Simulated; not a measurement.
# Hf2N: optical response

The task, for Hf2N: get the dielectric function, estimate band transport and compute the clamped-ion elastic constants.

Program: an electronic-structure code. Level of theory: DFT LDA, scalar-relativistic, plane waves, PAW. These are calculated values, not measurements.

2 further runs of the same task are left out: 2 set aside as unsound or not needed.

## Step 1: The structure to begin with

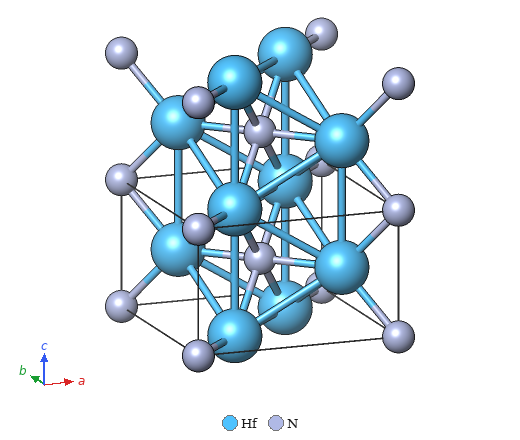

Start, viewed slightly off an axis; hafnium blue, nitrogen light blue. 1×1×2 cells are drawn. Atoms on the faces are drawn again on the opposite ones.

Structure file:

```cif
data_structure
_symmetry_space_group_name_H-M 'P 1'
_symmetry_Int_Tables_number 1
_cell_length_a 5.2524
_cell_length_b 5.2524
_cell_length_c 3.2015
_cell_angle_alpha 90.000
_cell_angle_beta 90.000
_cell_angle_gamma 90.000
_cell_volume 88.32
loop_
_atom_site_label
_atom_site_type_symbol
_atom_site_fract_x
_atom_site_fract_y
_atom_site_fract_z
_atom_site_occupancy
Hf1 Hf 0.29528 0.29528 0.00000 1
Hf2 Hf 0.70472 0.70472 0.00000 1
Hf3 Hf 0.79528 0.20472 0.50000 1
Hf4 Hf 0.20472 0.79528 0.50000 1
N1 N 0.00000 0.00000 0.00000 1
N2 N 0.50000 0.50000 0.50000 1
```

It goes back to an entry of the Materials Project, which need not be the stable form.

It is the result of an earlier relaxation at this level (volume 14.72 Å³/atom; gap on the mesh: none (metal)).

## Step 2: Optical spectrum

File input.yaml:

```yaml
crystal:
  lattice:
    - [5.2524320412, 0.0, 0.0]
    - [0.0, 5.2524320412, 0.0]
    - [0.0, 0.0, 3.2014546043]
  atoms:
    - { symbol: Hf, position: [0.2952757074, 0.2952757074, 0.0] }
    - { symbol: Hf, position: [0.7047242926, 0.7047242926, 0.0] }
    - { symbol: Hf, position: [0.7952757074, 0.2047242926, 0.5] }
    - { symbol: Hf, position: [0.2047242926, 0.7952757074, 0.5] }
    - { symbol: "N", position: [0.0, 0.0, 0.0] }
    - { symbol: "N", position: [0.5, 0.5, 0.5] }
basis:
  ecutwfc: 420
kpoints:
  mp_grid: { grid: [8, 8, 12] }
hamiltonian:
  xc: lda
scf:
  occupations: { method: fermi_dirac, width: 0.15 }
  n_extra_bands: 24
output:
  eigenvalues: true
  optics: { e_range: [0, 14], sigma: 0.1, nscf_kmesh: { grid: [12, 12, 18] } }
checkpoint:
  read: start.run
  write: ck
  compress: false
  write_wavefunctions: false
  write_every: 100000
```

The run is started by

```console
dft run input.yaml --threads 2 --pin off --max-ram 6144MiB --backend cpu --events-out ev --progress --plain --runs-dir out
```

Standard output:

```text
Warning: RAYON_NUM_THREADS=2 ignored (pool sized by the plan → 2); use --threads N
scf.n_extra_bands = 24 over 57 filled bands (N_el = 114.0): the run solves 81 bands
Engine: dft, aarch64-unknown-linux-gnu
Pseudopotentials: kind: paw
Pseudopotential: Hf, paw, valence charge 26, recommended cutoff 420 eV (normal), Hf.paw
Pseudopotential: N, paw, valence charge 5, recommended cutoff 420 eV (normal), N.paw
Functional definition: SPW92
  exchange = slater_x
  correlation = pw_c
Crystal: 6 atoms, lattice volume = 88.322 Å³
Basis set: ecut = 420 eV, 1747 PW (Γ)
Bands: 81, of which v1, the nominal top of the filled ones, is band 57 counted from 1 (56 counted from 0)
Symmetry: 16 space group operations
Space group: P42/mnm (ITA 136), of the structure as read, at distance tolerance 4.5e-5 Å
k-points: 105 of 768
Non-local potential: Hf, projectors of the file, l = 0: 3, l = 1: 2, l = 2: 2, l = 3: 3
Non-local potential: N, projectors of the file, l = 0: 2, l = 1: 2, l = 2: 1
PAW form: soft (Blöchl's): semilocal exchange-correlation on the pseudo side does not see the compensation charge
PAW frozen core: Hf, regenerated for the run's functional, and the local potential with it (the file was generated under x = pbe(κ = 0.804, μ = 0.2195149727645171), c = pbe(β = 0.06672455060314922))
PAW frozen core: N, regenerated for the run's functional, and the local potential with it (the file was generated under x = pbe(κ = 0.804, μ = 0.2195149727645171), c = pbe(β = 0.06672455060314922))
PAW one-centre angular grid: Hf, 590 points (default); XC on 64 Gauss nodes
PAW one-centre angular grid: N, 110 points (default); XC on 64 Gauss nodes
Initial density: read from a saved state, or passed on in memory by an earlier SCF of this step, an earlier step, the calling program or the single point that the run made first
Initial wavefunctions: pseudopotential atomic-orbital guess
Functional: x = slater, c = lda
iter 1 solved again at ethr=8.94e-9 eV; its pass at ethr=3.10e-3 eV (dr2=1.02e-5 eV) is discarded
SCF iter   1: F=—  HF=-62663.606201 eV  |F-HF|=—  |Δ(HF+E_count)|=         —  Δρ=2.48e-7  dr2=6.49e-11  ethr=8.94e-9  ⟨swp⟩=3.9  Hψ=53733  notcnv=0
eigensolver tolerance schedule: the retry pair's looser diagonalisation over-reported the residual by 156976.82 of it (diagonalisation noise at 0.83 of the residual, at the tolerance the schedule requests for it); recorded, not acted on — ethr = c·dr2/N_el stays at c = 1.0e-1
preconditioner: auto → Kerker (q_TF=auto, 2.847 Å⁻¹)  [metal: Δε(μ)=0.012 eV  Ē_g=20.843 eV  σ=0.150 eV  W_gap=0.02  n_scr=38 (ndim 8)  ℏωp=40.7 eV  f_vac=0.000  D(μ)=2.47/eV (n_scr^D=10)]
SCF iter   2: F=—  HF=-62663.606201 eV  |F-HF|=—  |Δ(HF+E_count)|=   3.64e-9  Δρ=2.27e-7  dr2=4.42e-11  ethr=1.00e-12  ⟨swp⟩=3.6  Hψ=20736  notcnv=0
SCF iter   3: F=—  HF=-62663.606201 eV  |F-HF|=—  |Δ(HF+E_count)|=  2.91e-11  Δρ=1.06e-7  dr2=1.08e-11  ethr=1.00e-12  ⟨swp⟩=1.0  Hψ=8505  notcnv=0
SCF iter   4: F=-62663.606201 eV  HF=-62663.606201 eV  |F-HF|=3.64e-11  |Δ(HF+E_count)|=  2.18e-11  Δρ=7.05e-8  dr2=4.61e-12  ethr=1.00e-12  ⟨swp⟩=4.6  Hψ=23123  notcnv=0
SCF 1 converged in 4 iterations: F = -62663.606201 eV  dr2 = 4.61e-12
NSCF: frozen V_eff on 280 k-points
Optics k sum: 0 of 280 k-points
[...]
SCF converged after 4 iterations
Free energy (F): -62663.606201 eV
Harris-Foulkes:  -62663.606201 eV  (|F-HF|=3.64e-11)
Internal energy: -62663.419763 eV  (E = F + TS)
E sigma→0 (E₀):  -62663.512982 eV
Entropy (-TS):   -0.186438 eV (-31.073 meV/atom)
Fermi energy:    21.562794 eV
--- Per-component energies (eV) ---
  E_band       = 455.551334
  E_kinetic    = 1971.086255
  E_local      = -19624.022778  (includes V_loc(G=0)·N_el)
  E_nonlocal   = -4835.651997
  E_hartree    = 9277.639203
  E_xc         = -1314.412863
  E_vxc        = -1225.402886  (∫ρ·V_xc dr)
  E_paw        = -26981.249140  (= ΣΔE_a)
  E_vpaw       = 5614.263958  (= ΣTr[D̂ρ^β])
  E_aug_tail   = 0.000181  (compensation charges beyond the density's cutoff)
  E_ewald      = -21166.797682
  E_core_change = 9.989058  (= ΣΔE_core)
  E_smearing   = -0.186438  (= −TS)
  E_closure    = -0.000000  (closes the sum)
  Σ components = -62663.606201   (vs F -62663.606201, Δ=0.00e0)
--- Band table (eV; the first three rows and the last of 105) ---
  k-point 0: bands = ["-40.0209", "-39.9442", "-39.9442", "-39.9103", "-9.6290", "-9.0668", "-8.9981", "-8.9981", "-8.7478", "-8.5715", "-8.4806", "-8.4806", "-8.3401", "-8.3386", "-8.3386", "-8.2941", "5.3586", "7.3239", "9.9801", "9.9867", "9.9867", "10.0077", "10.0224", "10.0349", "10.0349", "10.0363", "10.0363", "10.0402", "10.0454", "10.0458", "10.0493", "10.0493", "10.0496", "10.0656", "10.0678", "10.0678", "10.0799", "10.0799", "10.0808", "10.0821", "10.0865", "10.1065", "10.1087", "10.1189", "10.1189", "10.1611", "14.6405", "14.6405", "15.8670", "16.7340", "16.9885", "16.9885", "18.0624", "19.3441", "21.5975", "22.2853", "22.5438", "22.6987", "22.6987", "23.1504", "23.2989", "23.2989", "24.3529", "24.8457", "24.8868", "24.8868", "27.8436", "27.8436", "28.3945", "28.4374", "28.4374", "28.4734", "28.9563", "29.2271", "30.8646", "30.8646", "31.1365", "32.9057", "32.9931", "33.6296", "33.6296"]
  k-point 1: bands = ["-40.0178", "-39.9429", "-39.9429", "-39.9108", "-9.6094", "-9.0515", "-8.9841", "-8.9841", "-8.7713", "-8.5852", "-8.5131", "-8.5131", "-8.3819", "-8.3452", "-8.3452", "-8.3048", "5.4215", "7.3132", "9.9834", "9.9904", "9.9904", "10.0106", "10.0216", "10.0288", "10.0288", "10.0370", "10.0370", "10.0417", "10.0425", "10.0432", "10.0515", "10.0543", "10.0543", "10.0658", "10.0658", "10.0693", "10.0788", "10.0817", "10.0817", "10.0829", "10.0895", "10.1042", "10.1079", "10.1160", "10.1160", "10.1579", "14.7717", "14.7717", "15.6486", "16.9930", "16.9930", "16.9955", "17.9169", "19.4744", "21.4898", "22.0462", "22.0489", "22.0489", "22.7060", "23.3385", "23.8832", "23.8832", "24.4873", "24.8308", "24.8308", "25.0847", "27.9341", "27.9341", "28.1472", "28.3520", "28.3520", "28.3864", "28.9834", "29.0513", "31.1795", "31.1795", "31.6257", "32.1462", "33.2365", "33.4492", "33.4492"]
  k-point 2: bands = ["-40.0087", "-39.9394", "-39.9394", "-39.9128", "-9.5531", "-9.0070", "-8.9439", "-8.9439", "-8.8323", "-8.6312", "-8.5988", "-8.5988", "-8.4910", "-8.3673", "-8.3673", "-8.3366", "5.5945", "7.2733", "9.9930", "10.0005", "10.0005", "10.0187", "10.0191", "10.0191", "10.0205", "10.0354", "10.0381", "10.0392", "10.0392", "10.0482", "10.0569", "10.0570", "10.0570", "10.0659", "10.0659", "10.0722", "10.0733", "10.0847", "10.0847", "10.0847", "10.0880", "10.1057", "10.1086", "10.1086", "10.1107", "10.1482", "15.1283", "15.1283", "15.3072", "16.9996", "16.9996", "17.5025", "17.5418", "19.8232", "21.2114", "21.2571", "21.2571", "21.5993", "22.9963", "23.8705", "24.5215", "24.5215", "24.6721", "24.6721", "24.7587", "25.7664", "27.7062", "28.0968", "28.0968", "28.1332", "28.2604", "28.2604", "28.5841", "29.2753", "30.8344", "31.9822", "31.9822", "32.7957", "33.0947", "33.0947", "34.0572"]
  k-point 104: bands = ["-39.9444", "-39.9444", "-39.9265", "-39.9265", "-9.4434", "-9.4434", "-9.1747", "-9.1747", "-8.6271", "-8.6271", "-8.5874", "-8.5874", "-8.5741", "-8.5741", "-8.4259", "-8.4259", "6.5369", "6.5369", "10.0148", "10.0148", "10.0337", "10.0337", "10.0356", "10.0356", "10.0381", "10.0381", "10.0412", "10.0412", "10.0414", "10.0414", "10.0564", "10.0564", "10.0669", "10.0669", "10.0680", "10.0680", "10.0736", "10.0736", "10.0859", "10.0859", "10.0864", "10.0864", "10.0872", "10.0872", "10.1235", "10.1235", "15.7997", "15.7997", "16.0280", "16.0280", "16.5100", "16.5100", "19.7928", "19.7928", "20.5990", "20.5990", "21.0912", "21.0912", "22.8888", "22.8888", "24.5677", "24.5677", "26.2901", "26.2901", "27.4130", "27.4130", "28.0308", "28.0308", "28.5163", "28.5163", "29.5102", "29.5102", "29.5618", "29.5618", "30.8516", "30.8516", "32.2941", "32.2941", "32.7169", "32.7169", "34.5437"]
```

It took 10 min on 2 threads of Arm Neoverse V2, shared host; peak memory 3.8 GiB.

This is the independent-particle response: no local fields and no excitons. The Drude term is undamped. The solved bands cover transitions up to 11.0 eV in what follows. From optics.tsv, light polarised along z:

```
E (eV)     n      κ  reflectivity  α (10⁵ cm⁻¹)
   0.4  0.80  13.12          0.98          5.32
   0.8  1.31   5.91          0.87          4.79
   1.2  1.83   3.83          0.68          4.66
   1.6  1.92   2.66          0.51          4.31
   2.0  2.26   2.11          0.40          4.27
   2.4  2.62   1.91          0.37          4.63
   2.8  2.15   2.17          0.41          6.17
   3.2  1.99   1.65          0.32          5.34
   3.6  2.13   1.30          0.26          4.76
   4.0  2.46   1.09          0.25          4.41
   4.4  2.73   1.08          0.28          4.82
   4.8  3.05   1.49          0.34          7.25
   5.2  2.74   1.86          0.37          9.83
   5.6  2.54   2.00          0.39         11.33
   6.0  2.37   1.78          0.35         10.84
   6.4  2.32   1.90          0.37         12.32
   6.8  2.40   1.92          0.37         13.23
   7.2  1.96   2.27          0.44         16.55
   7.6  1.75   2.03          0.40         15.63
   8.0  1.78   2.01          0.40         16.33
   8.4  1.60   2.09          0.43         17.81
   8.8  1.41   1.99          0.42         17.71
   9.2  1.22   1.69          0.37         15.76
   9.6  1.52   1.59          0.31         15.43
  10.0  1.52   1.76          0.36         17.88
  10.4  1.52   1.88          0.38         19.79
  10.8  1.19   2.07          0.48         22.69
```

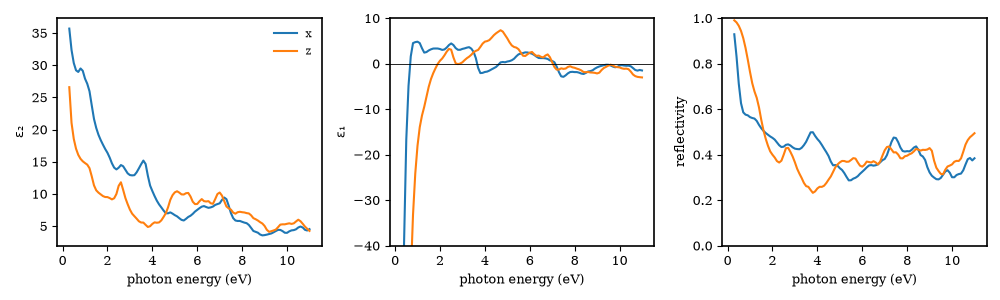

Imaginary and real parts of the dielectric function and the reflectivity at normal incidence, by polarisation; ε₁ is cut off at −40.

## Step 3: States by energy, for transport

input.yaml, as its differences from that of step 2:

```diff
@@ -20,6 +20,5 @@
   occupations: { method: fermi_dirac, width: 0.15 }
-  n_extra_bands: 24
 output:
   eigenvalues: true
-  optics: { e_range: [0, 14], sigma: 0.1, nscf_kmesh: { grid: [12, 12, 18] } }
+  states_by_energy: {}
 checkpoint:
```

The run is started by

```console
dft run input.yaml --threads 2 --pin off --max-ram 6144MiB --backend cpu --events-out ev --progress --plain --runs-dir out
```

Standard output:

```text
Warning: RAYON_NUM_THREADS=2 ignored (pool sized by the plan → 2); use --threads N
band count auto-derived: 70 (N_el = 114.0; filled up to band 57; 69 by the electrons, moments and atoms)
[... 7 set-up lines as earlier in the session ...]
Crystal: 6 atoms, lattice volume = 88.322 Å³
Basis set: ecut = 420 eV, 1747 PW (Γ)
Bands: 70, of which v1, the nominal top of the filled ones, is band 57 counted from 1 (56 counted from 0)
[... 2 set-up lines as earlier in the session ...]
k-points: 105 of 768
[... 10 set-up lines as earlier in the session ...]
iter 1 solved again at ethr=1.91e-8 eV; its pass at ethr=3.10e-3 eV (dr2=2.18e-5 eV) is discarded
SCF iter   1: F=—  HF=-62663.606201 eV  |F-HF|=—  |Δ(HF+E_count)|=         —  Δρ=3.43e-7  dr2=7.25e-11  ethr=1.91e-8  ⟨swp⟩=3.4  Hψ=43421  notcnv=0
eigensolver tolerance schedule: the retry pair's looser diagonalisation over-reported the residual by 300074.14 of it (diagonalisation noise at an unbounded share of the residual, at the tolerance the schedule requests for it); recorded, not acted on — ethr = c·dr2/N_el stays at c = 1.0e-1
preconditioner: auto → Kerker (q_TF=auto, 2.847 Å⁻¹)  [metal: Δε(μ)=0.012 eV  Ē_g=18.105 eV  σ=0.150 eV  W_gap=0.02  n_scr=38 (ndim 8)  ℏωp=40.7 eV  f_vac=0.000  D(μ)=2.47/eV (n_scr^D=10)]
SCF iter   2: F=-62663.606201 eV  HF=-62663.606201 eV  |F-HF|=1.31e-10  |Δ(HF+E_count)|=   1.72e-8  Δρ=2.85e-7  dr2=4.85e-11  ethr=1.00e-12  ⟨swp⟩=7.9  Hψ=31968  notcnv=0
SCF 1 converged in 2 iterations: F = -62663.606201 eV  dr2 = 4.85e-11
NSCF: frozen V_eff on 8 k-points
```

Run time: 23 min. Hardware: 2 threads of Arm Neoverse V2, shared host.

The run hit its time limit, so its numbers aren't used.

[end of part 1 of 2]
